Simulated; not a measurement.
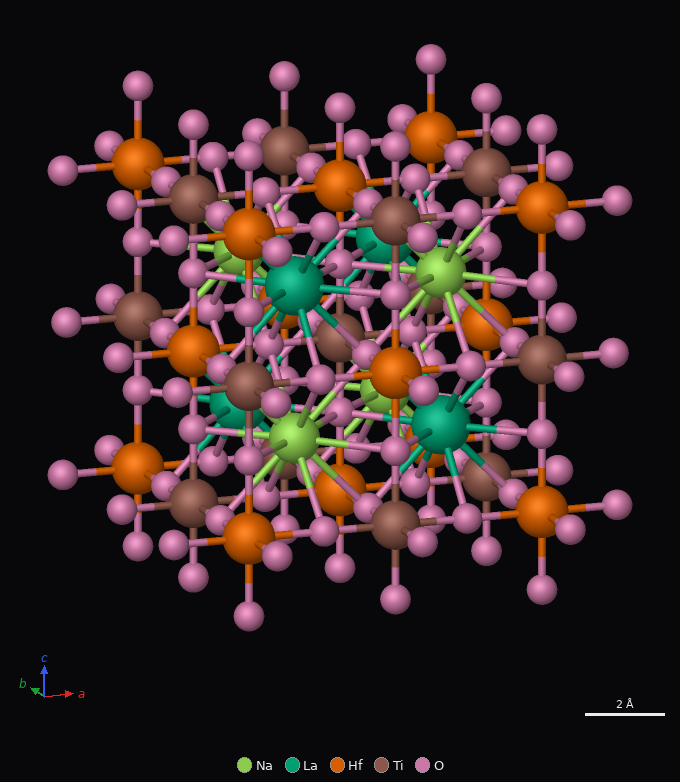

The input geometry (ball-and-stick view of the cell 4 times as large as that of the calculation, set on its symmetry axes, seen slightly off an axis; bonded neighbours outside the cell are drawn too). An atom can appear more than once, as a periodic image.

## NaLaHfTiO₆: single-point calculation

- system: NaLaHfTiO₆ (F-43m, 10 atoms in the cell)
- method: DFT PBE+U, scalar-relativistic, plane waves, PAW, Ueff = 4 eV on Ti d, no spin polarisation

The structure derives from a Materials Project entry.

**The program's output**
```
Na: projections on atomic orbitals take those of the free atom [He] 2s2 2p6 3s1, of charge +0.00 (hamiltonian.pseudopotentials.projection_atoms); the dataset's partial waves leave at most 1.8e-8 of an orbital's norm unspanned inside its sphere
La: projections on atomic orbitals take those of the free atom [Kr 4d10] 4f0 5s2 5p6 5d1 6s2, of charge +0.00 (hamiltonian.pseudopotentials.projection_atoms); the dataset's partial waves leave at most 1.9e-5 of an orbital's norm unspanned inside its sphere
Hf: projections on atomic orbitals take those of the free atom [Kr 4d10] 4f14 5s2 5p6 5d2 6s2, of charge +0.00 (hamiltonian.pseudopotentials.projection_atoms); the dataset's partial waves leave at most 4.9e-5 of an orbital's norm unspanned inside its sphere
Ti: projections on atomic orbitals take those of the free atom [Ne] 3s2 3p6 3d2 4s2, of charge +0.00 (hamiltonian.pseudopotentials.projection_atoms); the dataset's partial waves leave at most 4.1e-7 of an orbital's norm unspanned inside its sphere
O: projections on atomic orbitals take those of the free atom [He] 2s2 2p4, of charge +0.00 (hamiltonian.pseudopotentials.projection_atoms); the dataset's partial waves leave at most 1.9e-8 of an orbital's norm unspanned inside its sphere
scf.n_extra_bands = 10 over 47 filled bands (N_el = 94.0): the run solves 57 bands
Engine: dft, aarch64-unknown-linux-gnu
Pseudopotentials: kind: paw
Pseudopotential: Na, paw, valence charge 9, recommended cutoff 420 eV (normal), Na.paw
Pseudopotential: La, paw, valence charge 11, recommended cutoff 420 eV (normal), La.paw
Pseudopotential: Hf, paw, valence charge 26, recommended cutoff 420 eV (normal), Hf.paw
Pseudopotential: Ti, paw, valence charge 12, recommended cutoff 420 eV (normal), Ti.paw
Pseudopotential: O, paw, valence charge 6, recommended cutoff 420 eV (normal), O.paw
Functional definition: PBE
  parameter kappa = 0.804
  parameter beta = 0.06672455060314922
  exchange = pbe_x(kappa = kappa, mu = beta*pi^2/3)
  correlation = pbe_c(beta = beta)
Crystal: 10 atoms, lattice volume = 128.495 Å³
Basis set: ecut = 420 eV, 2565 PW (Γ), exchange–correlation on 80×80×80 points (8 copies of the dense FFT grid, shifted against one another)
Bands: 57, of which v1, the nominal top of the filled ones, is band 47 counted from 1 (46 counted from 0)
Symmetry: 24 space group operations
Space group: F-43m (ITA 216), of the structure as read, at distance tolerance 5.0e-5 Å
k-points: 16 of 216 (time reversal used)
Non-local potential: Na, projectors of the file, l = 0: 3, l = 1: 2, l = 2: 1
Non-local potential: La, projectors of the file, l = 0: 3, l = 1: 2, l = 2: 2, l = 3: 3
Non-local potential: Hf, projectors of the file, l = 0: 3, l = 1: 2, l = 2: 2, l = 3: 3
Non-local potential: Ti, projectors of the file, l = 0: 3, l = 1: 2, l = 2: 3, l = 3: 1
Non-local potential: O, projectors of the file, l = 0: 2, l = 1: 2, l = 2: 1
PAW form: soft (Blöchl's): semilocal exchange-correlation on the pseudo side does not see the compensation charge
PAW one-centre angular grid: Na, 110 points (default); XC on 64 Gauss nodes
PAW one-centre angular grid: La, 590 points (default); XC on 64 Gauss nodes
PAW one-centre angular grid: Hf, 590 points (default); XC on 64 Gauss nodes
PAW one-centre angular grid: Ti, 590 points (default); XC on 64 Gauss nodes
PAW one-centre angular grid: O, 110 points (default); XC on 64 Gauss nodes
Initial density: read from a saved state, or passed on in memory by an earlier SCF of this step, an earlier step, the calling program or the single point that the run made first
Stability of the state it starts from, as read at its close in the unpolarized treatment: not read negative (Ritz values of 1 − χ₀K, real part plus size of imaginary part, from 0.96 to 1.1, by its mixing steps under the symmetry group of the SCF that read it)
Initial wavefunctions: pseudopotential atomic-orbital guess
Functional: x = pbe(κ = 0.804, μ = 0.2195149727645171), c = pbe(β = 0.06672455060314922)
iter 1 solved again at ethr=5.89e-8 eV; its pass at ethr=3.10e-3 eV (dr2=5.54e-5 eV) is discarded
SCF iter   1: F=—  HF=-29374.408762 eV  |F-HF|=—  |Δ(HF+E_count)|=         —  Δρ=5.50e-6  dr2=2.93e-8  ethr=5.89e-8  ⟨swp⟩=3.8  Hψ=5824  notcnv=0
preconditioner: auto → Resta (q_TF=auto, 2.590 Å⁻¹)  ε∞=5.7  [insulator: Δε(μ)=2.690 eV  Ē_g=13.483 eV  σ=0.050 eV  W_gap=1.00  n_scr=26 (ndim 8)  ℏωp=29.3 eV  f_vac=0.028  D(μ)=0.00/eV (n_scr^D=0)  ε∞_Penn≈5.7]
SCF iter   2: F=-29374.408762 eV  HF=-29374.408762 eV  |F-HF|=4.10e-9  |Δ(HF+E_count)|=   1.24e-8  Δρ=2.78e-6  dr2=1.12e-8  ethr=3.12e-11  ⟨swp⟩=7.7  Hψ=3742  notcnv=0
SCF 1 converged in 2 iterations: F = -29374.408762 eV  dr2 = 1.12e-8
  greatest PAW one-centre occupation: 0.999 electrons in one spin orbital (limit 2), on the Na atom at site 0 (counted from 0), in its partial waves of l = 0
NSCF: frozen V_eff on 11 k-points
SCF converged after 2 iterations
Free energy (F): -29374.408762 eV
Harris-Foulkes:  -29374.408762 eV  (|F-HF|=4.10e-9)
Internal energy: -29374.408762 eV  (E = F + TS)
E sigma→0 (E₀):  -29374.408762 eV
Fermi energy:    11.348717 eV
--- Per-component energies (eV) ---
  E_band       = -467.388423
  E_kinetic    = 2057.927238
  E_local      = -11138.674147  (includes V_loc(G=0)·N_el)
  E_nonlocal   = -742.537452
  E_hartree    = 4785.708317
  E_xc         = -1022.335776
  E_vxc        = -1155.594086  (∫ρ·V_xc dr)
  E_hubbard    = 3.251785  (on-site DFT+U / exact-exchange correction)
  E_vhub       = 2.243317  (the Hubbard potential's part of the band-sum identity)
  E_paw        = -14601.170155  (= ΣΔE_a)
  E_vpaw       = 937.815884  (= ΣTr[D̂ρ^β])
  E_aug_tail   = 0.014550  (compensation charges beyond the density's cutoff)
  E_ewald      = -8716.593122
  E_smearing   = -0.000000  (= −TS)
  E_closure    = 0.000000  (closes the sum)
  Σ components = -29374.408762   (vs F -29374.408762, Δ=0.00e0)
--- Forces (eV/Å), atoms counted from 1 ---
  atom   1  Na    -0.00000000     0.00000000    -0.00000000
  atom   2  La     0.00000000     0.00000000    -0.00000000
  atom   3  Hf    -0.00000000     0.00000000     0.00000000
  atom   4  Ti     0.00000000    -0.00000000     0.00000000
  atom   5  O      0.04811442    -0.00000000     0.00000000
  atom   6  O     -0.04811442     0.00000000    -0.00000000
  atom   7  O     -0.00000000     0.00000000    -0.04811442
  atom   8  O     -0.00000000    -0.00000000     0.04811442
  atom   9  O      0.00000000     0.04811442    -0.00000000
  atom  10  O     -0.00000000    -0.04811442     0.00000000
  max |Σ_I F_I| component: 8.10e-18 eV/Å
--- Band table (eV; the first three rows and the last of 16) ---
  k-point 0: bands = ["-49.8636", "-47.3612", "-40.0538", "-23.5879", "-23.5879", "-23.5879", "-21.5287", "-18.8060", "-18.8060", "-18.8060", "-11.9695", "-11.9695", "-11.9695", "-7.2544", "-6.3902", "-6.3902", "-5.8528", "-5.8528", "-5.8528", "-5.2344", "-5.2344", "-5.2344", "0.3313", "0.3355", "0.3355", "0.3355", "0.3491", "0.3491", "0.3491", "5.3074", "5.8893", "5.8893", "6.3914", "6.3914", "6.3914", "7.4814", "7.4814", "7.4814", "8.7170", "8.7170", "8.7170", "9.6083", "9.6083", "9.6083", "10.0038", "10.0038", "10.0038", "12.7446", "12.7446", "12.7446", "13.2339", "13.2471", "13.2471", "13.2471", "13.5087", "13.5087", "13.5087"]
  k-point 1: bands = ["-49.8636", "-47.3612", "-40.0536", "-23.5882", "-23.5879", "-23.5879", "-21.5276", "-18.8061", "-18.8061", "-18.8056", "-11.9704", "-11.9696", "-11.9696", "-7.2389", "-6.3961", "-6.3961", "-6.0872", "-5.9146", "-5.9146", "-5.1474", "-5.1474", "-4.9762", "0.3315", "0.3353", "0.3353", "0.3356", "0.3439", "0.3472", "0.3472", "5.5052", "6.0227", "6.0227", "6.3585", "6.4665", "6.4665", "7.2458", "7.4397", "7.4397", "8.4187", "8.4187", "8.7684", "9.1939", "9.3901", "9.3901", "9.8551", "9.8551", "9.9367", "12.8792", "12.9706", "12.9706", "13.2328", "13.2328", "13.2373", "13.3533", "13.4660", "13.4660", "13.5084"]
  k-point 2: bands = ["-49.8636", "-47.3612", "-40.0534", "-23.5889", "-23.5878", "-23.5878", "-21.5254", "-18.8064", "-18.8064", "-18.8049", "-11.9722", "-11.9699", "-11.9699", "-7.1773", "-6.4224", "-6.4086", "-6.4086", "-6.0062", "-6.0062", "-5.0039", "-5.0039", "-4.6185", "0.3313", "0.3340", "0.3348", "0.3348", "0.3358", "0.3433", "0.3433", "5.8726", "6.3722", "6.3722", "6.4757", "6.6817", "6.6817", "6.8142", "7.2676", "7.2676", "7.8481", "7.8481", "8.2876", "8.8940", "9.0054", "9.0054", "9.5549", "9.5549", "9.7797", "13.0119", "13.1569", "13.1569", "13.2327", "13.2534", "13.2534", "13.5079", "13.5717", "13.5717", "13.7069"]
  k-point 15: bands = ["-49.8631", "-47.3612", "-40.0532", "-23.5897", "-23.5882", "-23.5880", "-21.5229", "-18.8077", "-18.8073", "-18.8005", "-11.9733", "-11.9715", "-11.9706", "-7.2670", "-6.9077", "-6.3549", "-6.3072", "-6.1808", "-5.8523", "-4.6522", "-4.6478", "-4.5837", "0.3319", "0.3343", "0.3351", "0.3355", "0.3415", "0.3421", "0.3476", "5.6198", "5.6736", "5.9362", "6.2479", "6.7032", "6.9543", "7.0189", "7.6429", "7.6805", "7.8734", "8.0172", "8.3175", "8.4878", "8.7378", "8.8642", "8.9196", "9.1297", "9.7874", "12.9073", "13.1621", "13.1711", "13.1822", "13.2261", "13.2791", "13.3047", "13.6786", "14.0762", "14.2306"]
Occupation matrices written to [file]
--- Band densities, each state counted as filled ---
  window                                       electrons  max residual (eV)  cut levels
  e_range: [-1.94, -1.33]                       3.342593             1.9e-6           0
  e_range: [1.33, 1.86]                         7.750000             4.9e-4           0
  e_range: [-6.06, -4.48]                      10.277778             2.3e-6           0
  e_range: [-4.48, -2.91]                      13.287037             2.3e-6           0
  e_range: [-6.07, -1.31]                      36.000000             2.3e-6           0
  e_range: [-11.05, -10.97]                    14.000000             2.3e-7           0
  e_range: [-16.61, -15.78]                     6.000000             3.5e-7           0
```

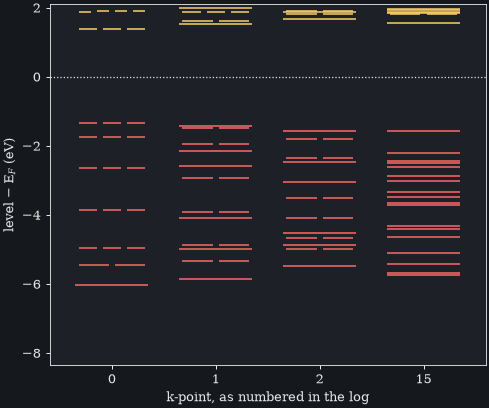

Kohn–Sham levels near the Fermi level (dotted) at the few k-points that the log prints; levels within 0.02 eV of each other stand side by side. Among these points the highest filled and lowest empty levels are 2.74 eV apart; the gap on the full mesh, 2.69 eV, has an edge at a point that isn't printed.

This output came from the following input.

**Input file**
```yaml
crystal:
  lattice:
    - [0.0, 4.00514598, 4.00514598]
    - [4.00514598, 0.0, 4.00514598]
    - [4.00514598, 4.00514598, 0.0]
  atoms:
    - { symbol: Na, position: [0.75, 0.75, 0.75] }
    - { symbol: La, position: [0.25, 0.25, 0.25] }
    - { symbol: Hf, position: [0.0, 0.0, 0.0] }
    - { symbol: Ti, position: [0.5, 0.5, 0.5] }
    - { symbol: O, position: [0.74384743, 0.25615257, 0.25615257] }
    - { symbol: O, position: [0.25615257, 0.74384743, 0.74384743] }
    - { symbol: O, position: [0.74384743, 0.74384743, 0.25615257] }
    - { symbol: O, position: [0.25615257, 0.25615257, 0.74384743] }
    - { symbol: O, position: [0.25615257, 0.74384743, 0.25615257] }
    - { symbol: O, position: [0.74384743, 0.25615257, 0.74384743] }
basis:
  ecutwfc: 420
  fft_grid_basis: typed
kpoints:
  mp_grid: { grid: [6, 6, 6] }
hamiltonian:
  xc: pbe
  hubbard: { sites: [{ species: Ti, l: d, u_eff: 4.0 }] }
  pseudopotentials: { kind: paw }
scf:
  occupations: { method: gaussian, width: 0.05 }
  n_extra_bands: 10
output:
  forces: true
  stress: false
  eigenvalues: true
  bader: false
  write_density: false
  volumetric_format: npy
  band_densities:
    - { e_range: [-1.94, -1.33] }
    - { e_range: [1.33, 1.86] }
    - { e_range: [-6.06, -4.48] }
    - { e_range: [-4.48, -2.91] }
    - { e_range: [-6.07, -1.31] }
    - { e_range: [-11.05, -10.97] }
    - { e_range: [-16.61, -15.78] }
  dos:
    e_range: [-30, 8]
    de: 0.02
    method: { smearing: { sigma: 0.03, scheme: gaussian } }
    projected: { site_lists: { Hf: [Hf], La: [La], Na: [Na], O: [O], Ti: [Ti] } }
checkpoint:
  read: start.run
  write: ck
  compress: false
  write_wavefunctions: false
  write_every: 100000
```

Launch command:
```bash
dft run input.yaml --threads 2 --pin off --max-ram 4096MiB --backend cpu --events-out ev --progress --plain --runs-dir out
```

**Key numbers**

```tsv
quantity	value
outcome	converged
space group (tolerance 0.01 Å)	F-43m (216)
electrons treated	94
free energy	−29374.4088 eV
Fermi energy	11.349 eV
gap on the k-point mesh	2.69 eV
largest force (length of the vector)	0.048 eV/Å
hardware	2 threads of Arm Neoverse N1, 98 GiB of memory available, shared host
wall time	21 s (CPU time 41 s)
peak memory	0.61 GiB
```

**Remarks**

Spin–orbit coupling is left out, which matters for Hf.
